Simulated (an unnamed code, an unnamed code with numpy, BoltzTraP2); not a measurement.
**CdS (Greenockite): gap and masses at several levels of theory**

Wanted: gap, extrema and masses of CdS (Greenockite) under several levels of theory at one cell.

Method: DFT LDA, scalar-relativistic, plane waves, PAW; PAW set soft_1, in the first sound run; inputs show where later runs differ, in the unnamed code.

The database entry behind the starting cell differs from later determinations by our own check (about 0.35 % long), so it need not match the best structure at ambient conditions.

## 1. The starting structure

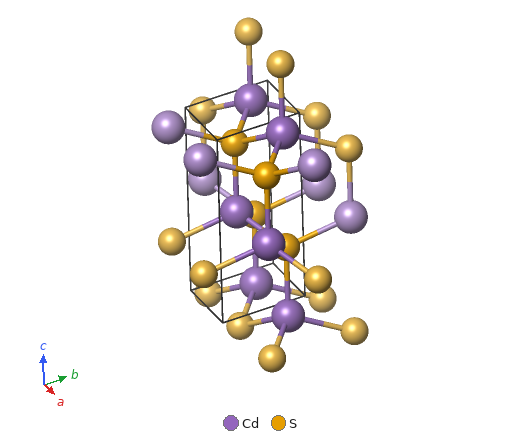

The cell as given, slightly off an axis (cadmium purple, sulfur orange). 2×1×1 cells are drawn. Some periodic images of atoms are drawn too.

## 2. The cell as tabulated

The cell keeps its given size, so that the results do not carry the functional's error in volume. The ions relax in it.

input.yaml

```yaml
crystal:
  lattice:
    - [4.15, 0.0, 0.0]
    - [-2.075, 3.594005, 0.0]
    - [0.0, 0.0, 6.737]
  atoms:
    - { symbol: Cd, position: [0.333333, 0.666667, 0.0] }
    - { symbol: Cd, position: [0.666667, 0.333333, 0.5] }
    - { symbol: S, position: [0.333333, 0.666667, 0.375] }
    - { symbol: S, position: [0.666667, 0.333333, 0.875] }
kpoints:
  mp_grid: { grid: [9, 9, 4] }
hamiltonian:
  xc: lda
  pseudopotentials: { kind: paw, paw: { folder: soft_1 }, xc_functional: pbe }
scf:
  occupations: { method: gaussian, width: 0.02 }
output:
  forces: true
  stress: true
  eigenvalues: true
  populations: true
relax:
  adjacent_minimum: "off"
  f_tol: 0.001
  max_steps: 60
```

Command:

```
$ dft run input.yaml --threads 4 --pin off --max-ram 9216MiB --backend cpu --events-out ev --progress --plain --runs-dir out
```

Numbers of over 12 decimals in the logs are rounded to 6 here.

The log of the run:

```text
[...]
atoms:
    - { symbol: Cd, position: [0.333333, 0.666667, -0.00100997] }
    - { symbol: Cd, position: [0.666667, 0.333333, 0.498990] }
    - { symbol: S, position: [0.333333, 0.666667, 0.376010] }
    - { symbol: S, position: [0.666667, 0.333333, 0.876010] }
--- Löwdin populations: 4 sites ---
  site symbol       q [e]
     0     Cd     18.7614
     1     Cd     18.7614
     2      S      7.0307
     3      S      7.0307
  spilling = 0.007996 (of n_electrons = 52.000000)
[key lines of the parts left out:]
SCF converged after 3 iterations
Free energy (F): -17977.356345 eV
Fermi energy:    6.902863 eV
P = ⅓ Tr σ = -3.1119 GPa (-31.119 kbar)
```

Elapsed: 29 s, on 4 threads of Arm Neoverse N1, shared host; peak memory 0.41 GiB.

Step by step:

| step | energy less that of the first step (eV) | largest force component (eV/Å) |
| --- | --- | --- |
| 1 | 0.0000 | 0.0617 |
| 2 | -0.0007 | 0.0272 |
| 3 | -0.0008 | 0.0006 |
| 4 | -0.0008 | 0.0006 |

Forces are held to the 12 operations that the run works with; a distortion that breaks them can't arise in this run.

Final coordinates:

```cif
data_structure
_symmetry_space_group_name_H-M 'P 1'
_symmetry_Int_Tables_number 1
_cell_length_a 4.1500
_cell_length_b 4.1500
_cell_length_c 6.7370
_cell_angle_alpha 90.000
_cell_angle_beta 90.000
_cell_angle_gamma 120.000
_cell_volume 100.48
loop_
_atom_site_label
_atom_site_type_symbol
_atom_site_fract_x
_atom_site_fract_y
_atom_site_fract_z
_atom_site_occupancy
Cd1 Cd 0.33333 0.66667 0.99899 1
Cd2 Cd 0.66667 0.33333 0.49899 1
S3 S 0.33333 0.66667 0.37601 1
S4 S 0.66667 0.33333 0.87601 1
```

Numbers from this step:

```yaml
free_energy: -17977.3563 eV
pressure: -3.112 GPa
energy_per_atom: -4494.3391 eV
volume_per_atom: 25.12 Å³/atom
vbm_k: 0, 0, 0
cbm_k: 0, 0, 0
gap_on_the_ground_state_mesh: 0.9159 eV
direct_gap_on_the_ground_state_mesh: 0.9159 eV
```

The relaxation ends 0.2 meV an atom lower, with a largest force component of 6.2e-4 eV/Å.

## 3. Curvature at the band edges

The curvature is taken from levels at small steps around each extremum, in 13 directions and at two step lengths.

input.yaml

```yaml
crystal:
  lattice:
    - [4.1499997542, 0.0, 0.0]
    - [-2.0749998771, 3.5940052129, 0.0]
    - [0.0, 0.0, 6.737]
  atoms:
    - { symbol: Cd, position: [0.3333333333, 0.6666666667, -0.0010099731] }
    - { symbol: Cd, position: [0.6666666667, 0.3333333333, 0.4989900269] }
    - { symbol: S, position: [0.3333333333, 0.6666666667, 0.3760099731] }
    - { symbol: S, position: [0.6666666667, 0.3333333333, 0.8760099731] }
kpoints:
  mp_grid: { grid: [9, 9, 4] }
hamiltonian:
  xc: lda
  pseudopotentials: { kind: paw, paw: { folder: soft_1 }, xc_functional: pbe }
scf:
  occupations: { method: gaussian, width: 0.01 }
  n_extra_bands: 10
output:
  eigenvalues: true
  eigenstates:
    kpoints:
      - [0.0, 0.0, 0.0]
      - [0.005283944, -0.002641972, 0.0]
      - [0.0, 0.00457603, 0.0]
      - [0.0, 0.0, 0.008577815]
      - [0.003736312, 0.001367585, 0.0]
      - [0.003736312, -0.005103898, 0.0]
      - [0.003736312, -0.001868156, 0.006065431]
      - [0.003736312, -0.001868156, -0.006065431]
      [... 98 more points cut here ...]
checkpoint:
  read: start.run
  write: ck
  compress: false
  write_wavefunctions: false
  write_every: 100000
```

The log of the run:

```text
[...]
Crystal: 4 atoms, lattice volume = 100.483 Å³
Basis set: ecut = 420 eV, 1973 PW (Γ)
Bands: 36, of which v1, the nominal top of the filled ones, is band 26 counted from 1 (25 counted from 0)
Symmetry: 12 space group operations
[...]
k-points: 36 of 324 (time reversal used)
[...]
--- Band table (eV; the first three rows and the last of 36) ---
  k-point 0: bands = [... 22 lower, 5.6828, 6.4051, 6.4448, 6.4448, 7.3607, 8.9669, 12.7126, 12.7126, ... 6 higher]
  k-point 1: bands = [... 22 lower, 5.7878, 5.7878, 6.3259, 6.3259, 8.3035, 9.0440, 12.5328, 12.7855, ... 6 higher]
  k-point 2: bands = [... 22 lower, 6.0500, 6.0500, 6.0500, 6.0500, 9.0419, 9.0419, 12.3867, 12.3867, ... 6 higher]
  k-point 35: bands = [... 22 lower, 3.9879, 3.9879, 5.3320, 5.3320, 10.6238, 10.6238, 12.3313, 12.3313, ... 6 higher]
[key lines of the parts left out:]
SCF converged after 3 iterations
Free energy (F): -17977.356345 eV
Fermi energy:    6.902747 eV
```

The job ended after 23 s (4 threads; peak memory 0.46 GiB).

Numbers from this step:

- gap: 0.9159 eV
- least direct gap at the extrema: 0.9159 eV

Principal masses from central differences at 0.008 and 0.03 1/Å; none where several bands meet, where no mass tensor could be fitted or where the gap at the point is too small for a parabola. Band extrema:

| band | point | k1 | k2 | k3 | valleys in the zone | degeneracy | E - E_VBM (eV) | direct gap there (eV) | m1 (m_e) | m2 (m_e) | m3 (m_e) | DOS mass of one valley (m_e) | conductivity mass (m_e) | non-parabolicity (1/eV) |
| --- | --- | --- | --- | --- | --- | --- | --- | --- | --- | --- | --- | --- | --- | --- |
| conduction | Γ | 0 | 0 | 0 | 1 | 1 | 0.9159 | 0.9159 | 0.0986 | 0.104 | 0.104 | 0.102 | 0.102 | 1.1 |
| valence | Γ | 0 | 0 | 0 | 1 | 2 | 0 | 0.9159 | - | - | - | - | - | - |

The refined gap is 0.916 eV, within a few meV of the value on the ground-state mesh.

## 4. Self-consistent run, r2SCAN

The same cell under r2SCAN, with the cutoff that its files recommend.

This step: DFT r2SCAN, scalar-relativistic, plane waves, PAW; PAW set soft_1 (unnamed code).

input.yaml, the sections that differ from step 3:

```yaml
hamiltonian:
  xc: r2scan
  pseudopotentials: { kind: paw, paw: { folder: soft_1 } }
scf:
  occupations: { method: gaussian, width: 0.01 }
output:
  forces: true
  stress: true
  eigenvalues: true
  populations: true
# crystal, kpoints: as in step 3
# checkpoint: removed
```

The log of the run:

```text
[...]
Crystal: 4 atoms, lattice volume = 100.483 Å³
Basis set: ecut = 500 eV, 2539 PW (Γ), exchange–correlation on 128×128×200 points (64 copies of the dense FFT grid, shifted against one another)
Bands: 32, of which v1, the nominal top of the filled ones, is band 26 counted from 1 (25 counted from 0)
[... 1 set-up line as in the run before ...]
[...]
k-point 2: bands = [... 22 lower, 6.0731, 6.0731, 6.0731, 6.0731, 9.7542, 9.7542, 13.0780, 13.0780, ... 2 higher]
  k-point 35: bands = [... 22 lower, 4.0212, 4.0212, 5.3501, 5.3501, 11.3408, 11.3408, 12.8797, 12.8797, ... 2 higher]
--- Löwdin populations: 4 sites ---
  site symbol       q [e]
     0     Cd     18.6988
     1     Cd     18.6988
     2      S      7.1172
     3      S      7.1172
  spilling = 0.007077 (of n_electrons = 52.000000)
[key lines of the parts left out:]
SCF converged after 8 iterations
Free energy (F): -18351.348325 eV
Fermi energy:    7.293017 eV
P = ⅓ Tr σ = 0.7199 GPa (7.199 kbar)
```

Run time: 16 s. Hardware: 4 threads; peak memory 0.58 GiB; 58 s of CPU time.

This step gave:

```yaml
free_energy: -18351.3483 eV
pressure: 0.7199 GPa
energy_per_atom: -4587.8371 eV
gap_on_the_ground_state_mesh: 1.657 eV
direct_gap_on_the_ground_state_mesh: 1.657 eV
```

At this level the gap is 1.66 eV on the k-mesh of the self-consistent run, which can miss the band edges.

## 5. Curvature at the band edges, r2SCAN

input.yaml, the sections that differ from step 4:

```yaml
scf:
  occupations: { method: gaussian, width: 0.01 }
  n_extra_bands: 10
output:
  eigenvalues: true
  eigenstates:
    kpoints:
      - [0.0, 0.0, 0.0]
      - [0.005283944, -0.002641972, 0.0]
      - [0.0, 0.00457603, 0.0]
      - [0.0, 0.0, 0.008577815]
      - [0.003736312, 0.001367585, 0.0]
      - [0.003736312, -0.005103898, 0.0]
      - [0.003736312, -0.001868156, 0.006065431]
      - [0.003736312, -0.001868156, -0.006065431]
      [... 98 more points cut here ...]
checkpoint:
  read: start.run
  write: ck
  compress: false
  write_wavefunctions: false
  write_every: 100000
# crystal, kpoints, hamiltonian: as in step 4
```

The log of the run:

```text
[...]
Crystal: 4 atoms, lattice volume = 100.483 Å³
Basis set: ecut = 500 eV, 2539 PW (Γ), exchange–correlation on 128×128×200 points (64 copies of the dense FFT grid, shifted against one another)
Bands: 36, of which v1, the nominal top of the filled ones, is band 26 counted from 1 (25 counted from 0)
[... 1 set-up line as in the run before ...]
[...]
k-points: 36 of 324 (time reversal used)
[...]
--- Band table (eV; the first three rows and the last of 36) ---
  k-point 0: bands = [... 22 lower, 5.7057, 6.4260, 6.4643, 6.4643, 8.1217, 9.6981, 13.4342, 13.4342, ... 6 higher]
  k-point 1: bands = [... 22 lower, 5.8111, 5.8111, 6.3470, 6.3470, 8.9600, 9.7768, 13.2548, 13.4945, ... 6 higher]
  k-point 2: bands = [... 22 lower, 6.0731, 6.0731, 6.0731, 6.0731, 9.7542, 9.7542, 13.0780, 13.0780, ... 6 higher]
  k-point 35: bands = [... 22 lower, 4.0212, 4.0212, 5.3501, 5.3501, 11.3408, 11.3408, 12.8797, 12.8797, ... 6 higher]
[key lines of the parts left out:]
SCF converged after 3 iterations
Free energy (F): -18351.348325 eV
Fermi energy:    7.293016 eV
```

Run time: 37 s. Hardware: 4 threads; peak memory 0.65 GiB; 2.4 min of CPU time.

Numbers from this step:

| Property | Result |
| --- | --- |
| gap | 1.657 eV |
| least direct gap at the extrema | 1.657 eV |

Principal masses from central differences at 0.008 and 0.03 1/Å; none where several bands meet, where no mass tensor could be fitted or where the gap at the point is too small for a parabola. Band extrema:

| band | point | k1 | k2 | k3 | valleys in the zone | degeneracy | E - E_VBM (eV) | direct gap there (eV) | m1 (m_e) | m2 (m_e) | m3 (m_e) | DOS mass of one valley (m_e) | conductivity mass (m_e) | non-parabolicity (1/eV) |
| --- | --- | --- | --- | --- | --- | --- | --- | --- | --- | --- | --- | --- | --- | --- |
| conduction | Γ | 0 | 0 | 0 | 1 | 1 | 1.657 | 1.657 | 0.15 | 0.161 | 0.161 | 0.157 | 0.157 | - |
| valence | Γ | 0 | 0 | 0 | 1 | 2 | 0 | 1.657 | - | - | - | - | - | - |

The gap goes from 0.92 eV at the first level to 1.66 eV.

## 6. Ground state, LDA with spin–orbit coupling

This step: DFT LDA, spin-orbit coupling, plane waves, PAW; PAW set soft_1 (unnamed code).

input.yaml, the sections that differ from step 5:

```yaml
hamiltonian:
  xc: lda
  pseudopotentials: { kind: paw_fr, paw: { folder: soft_1 }, xc_functional: pbe }
scf:
  occupations: { method: gaussian, width: 0.01 }
output:
  forces: true
  stress: true
  eigenvalues: true
  populations: true
  write_density: true
  write_potential: true
  elf: true
  volumetric_format: npy
magnetization:
  noncollinear: true
  spin_orbit: true
# crystal, kpoints: as in step 5
# checkpoint: removed
```

The log of the run:

```text
[...]
non-collinear run that drives no moment, with spin-orbit: no starting moment large enough to seed its density (crystal.atoms[].spin), no starting occupations that ask for one, no magnetisation constraint and no magnetic field, so the semilocal B_xc is pinned to zero
Crystal: 4 atoms, lattice volume = 100.483 Å³
Basis set: ecut = 420 eV, 1973 PW (Γ)
[...]
k-point 2: bands = [... 48 lower, 6.0708, 6.0708, 6.0708, 6.0708, 9.0406, 9.0406, 9.0406, 9.0406, ... 8 higher]
  k-point 35: bands = [... 48 lower, 5.3253, 5.3253, 5.3365, 5.3365, 10.5988, 10.5988, 10.6453, 10.6453, ... 8 higher]
--- Löwdin populations: 4 sites ---
  site symbol       q [e]
     0     Cd     18.7609
     1     Cd     18.7609
     2      S      7.0300
     3      S      7.0300
  spilling = 0.008042 (of n_electrons = 52.000000)
[key lines of the parts left out:]
SCF converged after 8 iterations
Magnetization: |M| = 0.0000 μB,  M = (+0.0000, +0.0000, +0.0000) μB
Free energy (F): -17982.573131 eV
Fermi energy:    6.911723 eV
P = ⅓ Tr σ = -3.1710 GPa (-31.710 kbar)
```

Elapsed: 34 s, on 4 threads; peak memory 0.87 GiB.

This step gave:

```
free energy                         : -17982.5731 eV
pressure                            : -3.171 GPa
energy per atom                     : -4495.6433 eV
gap on the ground-state mesh        : 0.9009 eV
direct gap on the ground-state mesh : 0.9009 eV
```

Between step 3 and this run (LDA spin-orbit and other band count) the value for the gap on the ground-state mesh moves from 0.916 eV to 0.901 eV.

## 7. Curvature at the band edges, LDA with spin–orbit coupling

input.yaml, the sections that differ from step 6:

```yaml
scf:
  occupations: { method: gaussian, width: 0.01 }
  n_extra_bands: 20
output:
  eigenvalues: true
  eigenstates:
    kpoints:
      - [0.0, 0.0, 0.0]
      - [0.005283944, -0.002641972, 0.0]
      - [0.0, 0.00457603, 0.0]
      - [0.0, 0.0, 0.008577815]
      - [0.003736312, 0.001367585, 0.0]
      - [0.003736312, -0.005103898, 0.0]
      - [0.003736312, -0.001868156, 0.006065431]
      - [0.003736312, -0.001868156, -0.006065431]
      [... 98 more points cut here ...]
checkpoint:
  read: start.run
  write: ck
  compress: false
  write_wavefunctions: false
  write_every: 100000
# crystal, kpoints, hamiltonian, magnetization: as in step 6
```

The log of the run:

```text
[...]
Crystal: 4 atoms, lattice volume = 100.483 Å³
Basis set: ecut = 420 eV, 1973 PW (Γ)
Bands: 72, of which v1, the nominal top of the filled ones, is band 52 counted from 1 (51 counted from 0)
Symmetry: 12 space group operations + 12 with time reversal
[...]
k-points: 36 of 324 (time reversal used)
Projection manifold: j_resolved (fully-relativistic pseudo-atomic orbitals)
[...]
k-point 0: bands = [... 48 lower, 6.4463, 6.4463, 6.4612, 6.4612, 7.3622, 7.3622, 8.9667, 8.9667, ... 16 higher]
  k-point 1: bands = [... 48 lower, 6.3096, 6.3096, 6.3442, 6.3442, 8.3039, 8.3039, 9.0432, 9.0432, ... 16 higher]
  k-point 2: bands = [... 48 lower, 6.0708, 6.0708, 6.0708, 6.0708, 9.0406, 9.0406, 9.0406, 9.0406, ... 16 higher]
  k-point 35: bands = [... 48 lower, 5.3253, 5.3253, 5.3365, 5.3365, 10.5988, 10.5988, 10.6453, 10.6453, ... 16 higher]
[key lines of the parts left out:]
SCF converged after 3 iterations
Magnetization: |M| = 0.0000 μB,  M = (+0.0000, +0.0000, +0.0000) μB
Free energy (F): -17982.573131 eV
Fermi energy:    6.911705 eV
```

Elapsed: 1.9 min, on 4 threads; peak memory 1.1 GiB; 7.5 min of CPU time.

Numbers from this step:

```
gap                             : 0.9009 eV
valence splittings              : 0.0149, 0.0703 eV below the top, at the valence-band maximum
least direct gap at the extrema : 0.9009 eV
```

Principal masses from central differences at 0.008 and 0.03 1/Å; none where several bands meet, where no mass tensor could be fitted or where the gap at the point is too small for a parabola; none for the valence maximum, since another band lies close below it and the curvature changes within a few kT or between the two step lengths. Band extrema:

| band | point | k1 | k2 | k3 | valleys in the zone | degeneracy | E - E_VBM (eV) | direct gap there (eV) | m1 (m_e) | m2 (m_e) | m3 (m_e) | DOS mass of one valley (m_e) | conductivity mass (m_e) | non-parabolicity (1/eV) |
| --- | --- | --- | --- | --- | --- | --- | --- | --- | --- | --- | --- | --- | --- | --- |
| conduction | Γ | 0 | 0 | 0 | 1 | 2 | 0.9009 | 0.9009 | 0.0987 | 0.104 | 0.104 | 0.102 | 0.102 | 1.1 |
| valence | Γ | 0 | 0 | 0 | 1 | 2 | 0 | 0.9009 | - | - | - | - | - | - |

The gap goes from 0.92 eV at the first level to 0.90 eV, with spin–orbit coupling as the only change.

## 8. The levels side by side

This step: a comparison of the levels above (unnamed code with numpy post-processing).

Conductivity masses. Electrons: from the curvature at the edge. Holes: thermal values at 300 K, over all valleys and branches. CPU times add up the ground-state, band and mass runs of each level on shared hosts; where the first level's ground state is a relaxation, they do not compare like with like.

| level | gap (eV) | VBM | CBM | electron conductivity mass (mₑ) | hole conductivity mass (mₑ) | CPU (s) |
| --- | --- | --- | --- | --- | --- | --- |
| LDA, PAW | 0.916 | Γ | Γ | 0.102 | 1.25 | 275 |
| r2SCAN, PAW | 1.657 | Γ | Γ | 0.157 | 1.26 | 449 |
| LDA, spin-orbit coupling, PAW | 0.901 | Γ | Γ | 0.102 | 1.27 | 1432 |

## 9. Results

- LDA, PAW: gap 0.92 eV, Γ to Γ, electron conductivity mass 0.102 mₑ
- r2SCAN, PAW: gap 1.66 eV, Γ to Γ, electron conductivity mass 0.157 mₑ
- LDA, spin-orbit coupling, PAW: gap 0.90 eV, Γ to Γ, electron conductivity mass 0.102 mₑ

What this shows: The electron mass follows the gap, from 0.10 to 0.16 mₑ, so it needs a level that gets the gap right. At the common cell the levels leave pressures from -3.2 to 0.7 GPa; each relaxed on its own would give another gap. Spin–orbit coupling changes the gap by -0.02 eV. The widest gap comes from a level without spin–orbit coupling, which acts on the edges that have heavy-atom p or d character. Every level here is semilocal, and such functionals tend to give gaps that are too small, so their spread is no measure of the error. All levels share one cell, so the differences come from the level of theory, with the cutoffs and files that go with it.

[Launcher and loader lines and one remark on files are left out of these logs.]

[Logs are printed without paths, hosts, clocks, repeated set-up lines and the standing remarks that a program may print on its own settings, such as how far it seeks lower states.]

[Hosts, paths, dates, database ids (printed as entryN), source tags and the programs' standing remarks are cut or masked in the printed files.]
